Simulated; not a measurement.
**Geometry relaxation, with input and output: LiTa$_{36}$N$_{18}$ (part 1 of 4)**

LiTa$_{36}$N$_{18}$ (defect cell, 55 atoms in the cell), computed with DFT PBE, scalar-relativistic, plane waves, PAW, spin-polarised.

The structure derives from a Materials Project entry.

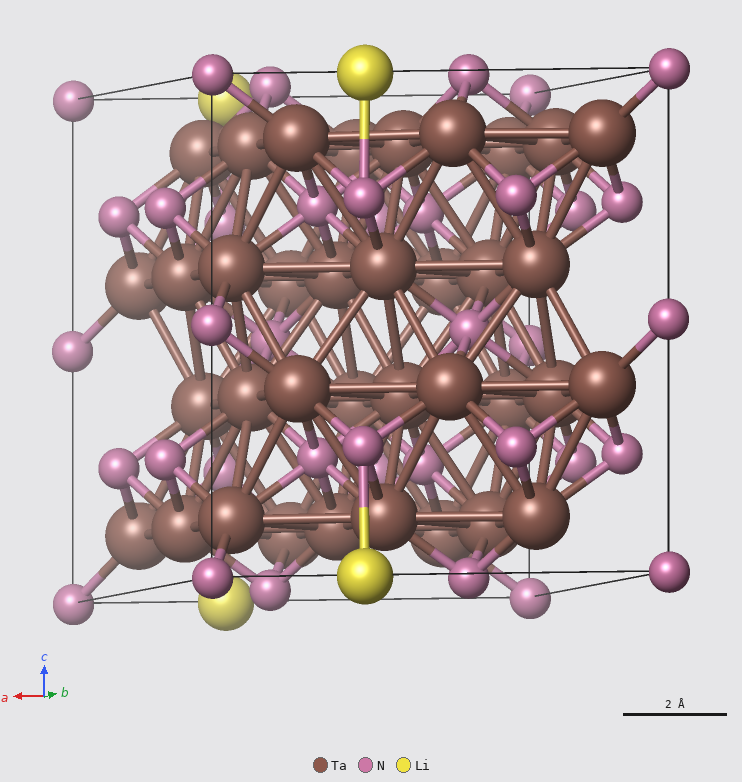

*The starting structure (ball-and-stick view of the cell of the calculation, seen at an oblique angle). An atom can appear more than once, as a periodic image.*

Summary

- outcome: converged
- electrons treated: 561
- free energy: −364722.9134 eV
- Fermi energy: 19.921 eV
- net moment of the cell: 0.00 μB
- integrated absolute moment: 0.00 μB
- final volume: 719.99 Å³
- largest force (length of the vector) at the end: 0.040 eV/Å
- hardware: 8 threads of Arm Neoverse V2, 24 GiB of memory available, shared host
- wall time: 4.6 min (CPU time 35 min)
- peak memory: 8.3 GiB

Remarks

The program warns: some starting moments were not kept. Spin–orbit coupling is left out, which matters for Ta. The k-point mesh is coarse for a cell of this size, so the results may not be converged.

Input
```yaml
crystal:
  lattice:
    - [7.944858, 4.586966, 0.0]
    - [-7.944858, 4.586966, 0.0]
    - [0.0, 0.0, 9.878365]
  atoms:
    - { symbol: Ta, position: [0.110908, 0.555454, 0.376809] }
    - { symbol: Ta, position: [0.110908, 0.555454, 0.876809] }
    - { symbol: Ta, position: [0.444241, 0.222121, 0.376809] }
    - { symbol: Ta, position: [0.444241, 0.222121, 0.876809] }
    - { symbol: Ta, position: [0.777574, 0.888787, 0.376809] }
    - { symbol: Ta, position: [0.7817071893, 0.8938368903, 0.874904769], spin: 0.5 }
    - { symbol: Ta, position: [0.111213, 0.222426, 0.376809] }
    - { symbol: Ta, position: [0.111213, 0.222426, 0.876809] }
    - { symbol: Ta, position: [0.444546, 0.889092, 0.376809] }
    - { symbol: Ta, position: [0.4395541102, 0.8943026399, 0.8801865575], spin: 0.5 }
    - { symbol: Ta, position: [0.777879, 0.555759, 0.376809] }
    - { symbol: Ta, position: [0.777879, 0.555759, 0.876809] }
    - { symbol: Ta, position: [0.111213, 0.888787, 0.376809] }
    - { symbol: Ta, position: [0.111213, 0.888787, 0.876809] }
    - { symbol: Ta, position: [0.444546, 0.555454, 0.376809] }
    - { symbol: Ta, position: [0.444546, 0.555454, 0.876809] }
    - { symbol: Ta, position: [0.777879, 0.222121, 0.376809] }
    - { symbol: Ta, position: [0.7806173358, 0.2196197031, 0.8794006314], spin: 0.5 }
    - { symbol: Ta, position: [0.222426, 0.111213, 0.123191] }
    - { symbol: Ta, position: [0.222426, 0.111213, 0.623191] }
    - { symbol: Ta, position: [0.5527989633, 0.7735256584, 0.1251244961], spin: 0.5 }
    - { symbol: Ta, position: [0.555759, 0.777879, 0.623191] }
    - { symbol: Ta, position: [0.889092, 0.444546, 0.123191] }
    - { symbol: Ta, position: [0.889092, 0.444546, 0.623191] }
    - { symbol: Ta, position: [0.222121, 0.444241, 0.123191] }
    - { symbol: Ta, position: [0.222121, 0.444241, 0.623191] }
    - { symbol: Ta, position: [0.5559937678, 0.110867882, 0.1231314376], spin: 0.5 }
    - { symbol: Ta, position: [0.555454, 0.110908, 0.623191] }
    - { symbol: Ta, position: [0.888787, 0.777574, 0.123191] }
    - { symbol: Ta, position: [0.888787, 0.777574, 0.623191] }
    - { symbol: Ta, position: [0.222121, 0.777879, 0.123191] }
    - { symbol: Ta, position: [0.222121, 0.777879, 0.623191] }
    - { symbol: Ta, position: [0.555454, 0.444546, 0.123191] }
    - { symbol: Ta, position: [0.555454, 0.444546, 0.623191] }
    - { symbol: Ta, position: [0.8883139446, 0.1105249443, 0.1264968307], spin: 0.5 }
    - { symbol: Ta, position: [0.888787, 0.111213, 0.623191] }
    - { symbol: "N", position: [0.0, 0.333333, 0.25] }
    - { symbol: "N", position: [0.0, 0.333333, 0.75] }
    - { symbol: "N", position: [0.333333, 0.0, 0.25] }
    - { symbol: "N", position: [0.333333, 0.0, 0.75] }
    - { symbol: "N", position: [0.666667, 0.666667, 0.25] }
    - { symbol: "N", position: [0.666667, 0.666667, 0.75] }
    - { symbol: "N", position: [0.0, 0.666667, 0.25] }
    - { symbol: "N", position: [0.0, 0.666667, 0.75] }
    - { symbol: "N", position: [0.333333, 0.333333, 0.25] }
    - { symbol: "N", position: [0.333333, 0.333333, 0.75] }
    - { symbol: "N", position: [0.6681962706, -0.0012216414, 0.2552640598] }
    - { symbol: "N", position: [0.6672366496, 0.0025686864, 0.7487902626] }
    - { symbol: "N", position: [-0.0028498261, -0.0026050332, -0.0024104362] }
    - { symbol: "N", position: [0.0, 0.0, 0.5] }
    - { symbol: "N", position: [0.3362851244, 0.6683287788, 0.0070309981] }
    - { symbol: "N", position: [0.333333, 0.666667, 0.5] }
    - { symbol: "N", position: [0.6696358113, 0.3357164476, 0.0043289426] }
    - { symbol: "N", position: [0.666667, 0.333333, 0.5] }
    - { symbol: Li, position: [0.6644284657, 0.0007629563, -0.0026981989], spin: 0.5 }
magnetization:
  spin_polarized: true
basis:
  ecutwfc: 420
  fft_grid_basis: typed
kpoints:
  mp_grid: { grid: [3, 3, 1] }
hamiltonian:
  xc: pbe
  pseudopotentials: { kind: paw }
scf:
  occupations: { method: gaussian, width: 0.05 }
output:
  forces: true
  stress: false
  eigenvalues: false
  bader: false
  write_density: false
  volumetric_format: npy
  populations: true
relax:
  adjacent_minimum: "off"
  max_steps: 30
  f_tol: 0.05
```

Launched with:
```bash
dft run input.yaml --threads 8 --pin off --max-ram 16384MiB --backend cpu --events-out ev --progress --plain --runs-dir out
```

The program's output
```
settings of this run that can trade accuracy for cost: output.eigenvalues: false. Do not mix this run's numbers with those of runs without the same settings; the input reference describes each key
Engine: dft, aarch64-unknown-linux-gnu
Pseudopotentials: kind: paw
Pseudopotential: Ta, paw, valence charge 13, recommended cutoff 420 eV (normal), Ta.paw
Pseudopotential: N, paw, valence charge 5, recommended cutoff 420 eV (normal), N.paw
Pseudopotential: Li, paw, valence charge 3, recommended cutoff 420 eV (normal), Li.paw
Functional definition: PBE
  parameter kappa = 0.804
  parameter beta = 0.06672455060314922
  exchange = pbe_x(kappa = kappa, mu = beta*pi^2/3)
  correlation = pbe_c(beta = beta)
Crystal: 55 atoms, lattice volume = 719.990 Å³
Basis set: ecut = 420 eV, 14121 PW (Γ), exchange–correlation on 128×128×144 points (8 copies of the dense FFT grid, shifted against one another)
Bands: 339, of which v1, the nominal top of the filled ones, is band 281 counted from 1 (280 counted from 0)
Symmetry: 1 space group operations
Space group: P1 (ITA 1), of the structure as read, at distance tolerance 9.0e-5 Å
Magnetic group: BNS 1.1 (UNI 1), of the structure as read, at distance tolerance 9.0e-5 Å
k-points: 5 of 9 (time reversal used)
Non-local potential: Ta, projectors of the file, l = 0: 3, l = 1: 2, l = 2: 2, l = 3: 1
Non-local potential: N, projectors of the file, l = 0: 2, l = 1: 2, l = 2: 1
Non-local potential: Li, projectors of the file, l = 0: 3, l = 1: 2, l = 2: 1
PAW form: soft (Blöchl's): semilocal exchange-correlation on the pseudo side does not see the compensation charge
PAW one-centre angular grid: Ta, 590 points (default); XC on 64 Gauss nodes
PAW one-centre angular grid: N, 110 points (default); XC on 64 Gauss nodes
PAW one-centre angular grid: Li, 110 points (default); XC on 64 Gauss nodes
Initial density: superposition of atomic densities (chi_scale 0.1, normalization cell, long waves kept (reshape's long-wave potential 0.08 eV rms))
Starting moments: Σ|m| = 3.5 μB on 7 of 55 sites
Initial wavefunctions: pseudopotential atomic-orbital guess
Functional: x = pbe(κ = 0.804, μ = 0.2195149727645171), c = pbe(β = 0.06672455060314922)
SCF iter   1: F=—  HF=-364729.864079 eV  |F-HF|=—  |Δ(HF+E_count)|=         —  Δρ=2.72e-2 (↑2.61e-2 ↓2.72e-2)  dr2=5.46e1  dr2_m=1.32e-1  M=1.228 μB ∫|m|=1.526 μB  β_m=0.30  ethr=3.10e-3  ⟨swp⟩=5.9  Hψ=12687  notcnv=0  defer=159
Mixer restart at iter 1: flushing history
preconditioner: auto → Kerker (q_TF=auto, 2.617 Å⁻¹)  [metal: Δε(μ)=0.004 eV  Ē_g=8.054 eV  σ=0.050 eV  W_gap=0.04  n_scr=212 (ndim 8)  ℏωp=22.8 eV  f_vac=0.000  D(μ)=26.74/eV (n_scr^D=212)]
spin=Collinear: Kerker preconditioning applied to the charge; magnetization (m = ρ↑ − ρ↓) channel mixes plain (no charge-response kernel on spin).
SCF iter   2: F=—  HF=-364726.560448 eV  |F-HF|=—  |Δ(HF+E_count)|=    3.30e0  Δρ=2.10e-2 (↑2.00e-2 ↓2.10e-2)  dr2=3.42e1  dr2_m=7.83e-2  M=1.128 μB ∫|m|=1.354 μB  β_m=0.65  ethr=3.10e-3  ⟨swp⟩=2.0  Hψ=4613  notcnv=0  defer=332
SCF iter   3: F=—  HF=-364721.136506 eV  |F-HF|=—  |Δ(HF+E_count)|=    5.42e0  Δρ=3.58e-3 (↑3.58e-3 ↓3.49e-3)  dr2=8.11e-1  dr2_m=2.97e-3  M=0.237 μB ∫|m|=0.404 μB  β_m=0.70  ethr=3.10e-3  ⟨swp⟩=3.0  Hψ=4973  notcnv=0  defer=481
SCF iter   4: F=—  HF=-364721.275082 eV  |F-HF|=—  |Δ(HF+E_count)|=   1.39e-1  Δρ=1.89e-3 (↑1.89e-3 ↓1.72e-3)  dr2=1.38e-1  dr2_m=5.97e-4  M=0.096 μB ∫|m|=0.181 μB  β_m=0.83  ethr=1.45e-4  ⟨swp⟩=2.7  Hψ=4959  notcnv=0  defer=472
SCF iter   5: F=—  HF=-364721.345818 eV  |F-HF|=—  |Δ(HF+E_count)|=         —  Δρ=7.95e-4 (↑7.95e-4 ↓6.44e-4)  dr2=4.02e-2  dr2_m=2.08e-4  M=0.034 μB ∫|m|=0.075 μB  β_m=0.83  ethr=2.46e-5  ⟨swp⟩=2.0  Hψ=4720  notcnv=0  defer=472
SCF iter   6: F=—  HF=-364721.339064 eV  |F-HF|=—  |Δ(HF+E_count)|=   6.75e-3  Δρ=2.89e-4 (↑2.89e-4 ↓2.68e-4)  dr2=3.75e-3  dr2_m=4.17e-5  M=0.017 μB ∫|m|=0.036 μB  β_m=0.91  ethr=7.17e-6  ⟨swp⟩=2.0  Hψ=3846  notcnv=0  defer=472
SCF iter   7: F=—  HF=-364721.339682 eV  |F-HF|=—  |Δ(HF+E_count)|=   6.19e-4  Δρ=1.13e-4 (↑1.03e-4 ↓1.13e-4)  dr2=9.40e-4  dr2_m=1.50e-6  M=0.004 μB ∫|m|=0.009 μB  β_m=0.94  ethr=6.68e-7  ⟨swp⟩=2.0  Hψ=5838  notcnv=0  defer=472
SCF iter   8: F=—  HF=-364721.339602 eV  |F-HF|=—  |Δ(HF+E_count)|=   8.08e-5  Δρ=6.17e-5 (↑6.17e-5 ↓5.83e-5)  dr2=1.64e-4  dr2_m=1.77e-7  M=0.001 μB ∫|m|=0.002 μB  β_m=0.87  ethr=1.68e-7  ⟨swp⟩=2.0  Hψ=4743  notcnv=0  defer=472
SCF iter   9: F=-364721.339563 eV  HF=-364721.339575 eV  |F-HF|=1.23e-5  |Δ(HF+E_count)|=   2.65e-5  Δρ=1.24e-5 (↑1.16e-5 ↓1.24e-5)  dr2=1.40e-5  dr2_m=2.23e-8  M=-0.000 μB ∫|m|=0.001 μB  ethr=1.11e-8  ⟨swp⟩=2.0  Hψ=8323  notcnv=0
WARN: the starting moments were not kept: the SCF closed with an absolute magnetisation of 8.5e-4 μB, where they sum to 3.5 μB in size (7 sites). That is at most 0.1 of that sum. Measured as dr2_m measures the in/out step, that magnetisation stands 5.0e-9 eV from none, at or under the dr2_threshold of 6.3e-5 eV: it is no larger than a step whose dr2_m would equal this threshold. The system may hold no moment; this SCF shows only that its start led to no more than that. To try another start: raise the starting moments (crystal.atoms[].spin, magnetization.per_species, magnetization.initial_magnetization, or on a non-collinear deck that types none of these the spinor_matrix: blocks that start its atoms; where the total moment is fixed, keep their sum and leave initial_magnetization as it is; typed ones take the place of any that the run laid by itself, positive ones on a crystal's lanthanoids without a Hubbard term where scf.initial_density.shell_occupations: [] is typed) or, if the notice of its spin-set hold's release reads "site moments contracting" or "site moments show no strong build", lengthen the hold (scf.mixing.spin_hold: { on: { confirm: 4 } }). Each may lead to a state that holds a moment. A second SCF, from the converged charge density, with the starting moments and any scf.initial_density.shell_occupations laid on it anew, would have followed, and was not run: the deck does not ask for one (magnetization.retry_lost_moments is false, the default). To let it run, set magnetization.retry_lost_moments: true and run the deck again, where that key's refused combinations let it; where memory then withholds it, that run's warning says so.
SCF 1 converged in 9 iterations: F = -364721.339563 eV  dr2 = 1.40e-5
  greatest PAW one-centre occupation: 1.002 electrons in one spin orbital (limit 2), on the Li atom at site 54 (counted from 0), in its partial waves of l = 0
relax step   1: F+E_penalty+E_count = -364721.33956296 eV  Δ(F+E_penalty+E_count) = +0.000e0 eV  max|allowed force component| = 2.784e0 eV/Å  Δτ_max = 0.0000 Å  (9 SCF iters, dr2 threshold 6.25e-5 eV, accepted)
Initial density: handed on by an earlier stage of this run
Starting moments: Σ|m| = 3.5 μB on 7 of 55 sites; this step starts from the density that it was given
Initial wavefunctions: those handed on with the density
iter 1 solved again at ethr=8.74e-4 eV; its pass at ethr=3.10e-3 eV (dr2=4.90e0 eV) is discarded
SCF iter   1: F=—  HF=-364723.457312 eV  |F-HF|=—  |Δ(HF+E_count)|=         —  Δρ=6.32e-3 (↑5.79e-3 ↓6.32e-3)  dr2=4.69e0  dr2_m=2.63e-2  M=-0.012 μB ∫|m|=0.101 μB  β_m=0.30  ethr=8.74e-4  ⟨swp⟩=1.0  Hψ=10357  notcnv=0  defer=470
preconditioner: auto → Kerker (q_TF=auto, 2.617 Å⁻¹)  [metal: Δε(μ)=0.018 eV  Ē_g=8.013 eV  σ=0.050 eV  W_gap=0.20  n_scr=212 (ndim 8)  ℏωp=22.8 eV  f_vac=0.000  D(μ)=17.04/eV (n_scr^D=108)]
spin=Collinear: Kerker preconditioning applied to the charge; magnetization (m = ρ↑ − ρ↓) channel mixes plain (no charge-response kernel on spin).
SCF iter   2: F=—  HF=-364723.221593 eV  |F-HF|=—  |Δ(HF+E_count)|=   2.36e-1  Δρ=4.79e-3 (↑4.38e-3 ↓4.79e-3)  dr2=2.86e0  dr2_m=1.40e-2  M=-0.008 μB ∫|m|=0.077 μB  β_m=0.65  ethr=8.36e-4  ⟨swp⟩=1.0  Hψ=3390  notcnv=0  defer=470
SCF iter   3: F=—  HF=-364722.752030 eV  |F-HF|=—  |Δ(HF+E_count)|=   4.70e-1  Δρ=8.35e-4 (↑8.35e-4 ↓8.31e-4)  dr2=3.72e-2  dr2_m=8.70e-5  M=0.000 μB ∫|m|=0.008 μB  β_m=0.71  ethr=5.10e-4  ⟨swp⟩=3.0  Hψ=4318  notcnv=0  defer=470
SCF iter   4: F=—  HF=-364722.760592 eV  |F-HF|=—  |Δ(HF+E_count)|=   8.56e-3  Δρ=4.24e-4 (↑4.20e-4 ↓4.24e-4)  dr2=9.03e-3  dr2_m=3.39e-5  M=0.000 μB ∫|m|=0.004 μB  β_m=0.85  ethr=6.64e-6  ⟨swp⟩=2.0  Hψ=5940  notcnv=0  defer=470
SCF iter   5: F=—  HF=-364722.759924 eV  |F-HF|=—  |Δ(HF+E_count)|=   6.69e-4  Δρ=1.77e-4 (↑1.77e-4 ↓1.77e-4)  dr2=1.12e-3  dr2_m=2.27e-7  M=-0.000 μB ∫|m|=0.001 μB  β_m=0.81  ethr=1.61e-6  ⟨swp⟩=2.0  Hψ=5838  notcnv=0  defer=470
SCF iter   6: F=—  HF=-364722.759906 eV  |F-HF|=—  |Δ(HF+E_count)|=   1.80e-5  Δρ=5.34e-5 (↑5.34e-5 ↓5.32e-5)  dr2=2.99e-4  dr2_m=2.21e-8  M=-0.000 μB ∫|m|=0.000 μB  β_m=0.87  ethr=2.00e-7  ⟨swp⟩=2.0  Hψ=4744  notcnv=0  defer=470
SCF iter   7: F=—  HF=-364722.759967 eV  |F-HF|=—  |Δ(HF+E_count)|=   6.10e-5  Δρ=2.15e-5 (↑2.14e-5 ↓2.15e-5)  dr2=3.87e-5  dr2_m=3.26e-8  M=0.000 μB ∫|m|=0.000 μB  β_m=0.93  ethr=5.33e-8  ⟨swp⟩=2.0  Hψ=4210  notcnv=0  defer=470
SCF iter   8: F=-364722.759956 eV  HF=-364722.759962 eV  |F-HF|=6.89e-6  |Δ(HF+E_count)|=   4.30e-6  Δρ=1.19e-5 (↑1.18e-5 ↓1.19e-5)  dr2=7.68e-6  dr2_m=4.21e-10  M=0.000 μB ∫|m|=0.000 μB  ethr=6.90e-9  ⟨swp⟩=1.0  Hψ=8146  notcnv=0
the starting moments were not kept: the SCF closed with an absolute magnetisation of 2.9e-5 μB, where they sum to 3.5 μB in size (7 sites). That is at most 0.1 of that sum. Measured as dr2_m measures the in/out step, that magnetisation stands 1.2e-11 eV from none, at or under the dr2_threshold of 1.0e-4 eV: it is no larger than a step whose dr2_m would equal this threshold.
SCF 2 converged in 8 iterations: F = -364722.759956 eV  dr2 = 7.68e-6
  greatest PAW one-centre occupation: 1.001 electrons in one spin orbital (limit 2), on the Li atom at site 54 (counted from 0), in its partial waves of l = 0
relax step   2: F+E_penalty+E_count = -364722.75995550 eV  Δ(F+E_penalty+E_count) = -1.420e0 eV  max|allowed force component| = 4.956e-1 eV/Å  Δτ_max = 0.1948 Å  (8 SCF iters, dr2 threshold 1.00e-4 eV, accepted)
SCF iter   1: F=—  HF=-364722.932303 eV  |F-HF|=—  |Δ(HF+E_count)|=         —  Δρ=1.69e-3 (↑1.66e-3 ↓1.69e-3)  dr2=2.66e-1  dr2_m=3.67e-4  M=-0.000 μB ∫|m|=0.010 μB  β_m=0.65  ethr=1.07e-3  ⟨swp⟩=3.8  Hψ=5004  notcnv=0  defer=466
preconditioner: auto → Resta (q_TF=auto, 2.617 Å⁻¹)  ε∞=9.2  [insulator: Δε(μ)=0.104 eV  Ē_g=7.978 eV  σ=0.050 eV  W_gap=0.53  n_scr=212 (ndim 8)  ℏωp=22.8 eV  f_vac=0.000  D(μ)=17.33/eV (n_scr^D=108)  ε∞_Penn≈9.2]
spin=Collinear: Resta preconditioning applied to the charge; magnetization (m = ρ↑ − ρ↓) channel mixes plain (no charge-response kernel on spin).
SCF iter   2: F=—  HF=-364722.899484 eV  |F-HF|=—  |Δ(HF+E_count)|=   3.28e-2  Δρ=8.09e-4 (↑8.06e-4 ↓8.09e-4)  dr2=6.60e-2  dr2_m=6.56e-5  M=-0.000 μB ∫|m|=0.005 μB  β_m=0.54  ethr=4.75e-5  ⟨swp⟩=2.0  Hψ=5124  notcnv=0  defer=466
SCF iter   3: F=—  HF=-364722.892307 eV  |F-HF|=—  |Δ(HF+E_count)|=   7.18e-3  Δρ=4.18e-4 (↑4.16e-4 ↓4.18e-4)  dr2=1.61e-2  dr2_m=2.01e-5  M=-0.000 μB ∫|m|=0.003 μB  β_m=0.61  ethr=1.18e-5  ⟨swp⟩=2.0  Hψ=3731  notcnv=0  defer=466
SCF iter   4: F=—  HF=-364722.889441 eV  |F-HF|=—  |Δ(HF+E_count)|=   2.87e-3  Δρ=1.03e-4 (↑1.03e-4 ↓1.03e-4)  dr2=6.03e-4  dr2_m=6.23e-8  M=-0.000 μB ∫|m|=0.001 μB  β_m=0.61  ethr=2.87e-6  ⟨swp⟩=2.0  Hψ=4158  notcnv=0  defer=466
SCF iter   5: F=—  HF=-364722.889526 eV  |F-HF|=—  |Δ(HF+E_count)|=   8.47e-5  Δρ=5.22e-5 (↑5.21e-5 ↓5.22e-5)  dr2=1.69e-4  dr2_m=1.88e-8  M=-0.000 μB ∫|m|=0.000 μB  β_m=0.80  ethr=1.08e-7  ⟨swp⟩=2.0  Hψ=4454  notcnv=0  defer=466
SCF iter   6: F=—  HF=-364722.889607 eV  |F-HF|=—  |Δ(HF+E_count)|=   8.17e-5  Δρ=2.27e-5 (↑2.27e-5 ↓2.26e-5)  dr2=5.41e-5  dr2_m=1.29e-9  M=-0.000 μB ∫|m|=0.000 μB  β_m=0.89  ethr=3.01e-8  ⟨swp⟩=2.0  Hψ=4564  notcnv=0  defer=466
SCF iter   7: F=—  HF=-364722.889594 eV  |F-HF|=—  |Δ(HF+E_count)|=   1.31e-5  Δρ=1.48e-5 (↑1.48e-5 ↓1.48e-5)  dr2=3.14e-5  dr2_m=6.74e-11  M=-0.000 μB ∫|m|=0.000 μB  β_m=0.75  ethr=9.63e-9  ⟨swp⟩=2.0  Hψ=4583  notcnv=0  defer=466
SCF iter   8: F=—  HF=-364722.889597 eV  |F-HF|=—  |Δ(HF+E_count)|=   2.77e-6  Δρ=5.07e-6 (↑5.02e-6 ↓5.07e-6)  dr2=3.44e-6  dr2_m=1.93e-11  M=-0.000 μB ∫|m|=0.000 μB  β_m=0.86  ethr=5.60e-9  ⟨swp⟩=2.0  Hψ=3606  notcnv=0  defer=466
SCF iter   9: F=-364722.889593 eV  HF=-364722.889602 eV  |F-HF|=9.12e-6  |Δ(HF+E_count)|=   5.25e-6  Δρ=7.46e-6 (↑7.46e-6 ↓7.45e-6)  dr2=9.57e-6  dr2_m=1.44e-11  M=-0.000 μB ∫|m|=0.000 μB  ethr=6.13e-10  ⟨swp⟩=1.0  Hψ=7998  notcnv=0
the starting moments were not kept: the SCF closed with an absolute magnetisation of 1.5e-5 μB, where they sum to 3.5 μB in size (7 sites). That is at most 0.1 of that sum. Measured as dr2_m measures the in/out step, that magnetisation stands 2.7e-12 eV from none, at or under the dr2_threshold of 1.5e-5 eV: it is no larger than a step whose dr2_m would equal this threshold.
SCF 3 converged in 9 iterations: F = -364722.889593 eV  dr2 = 9.57e-6
```
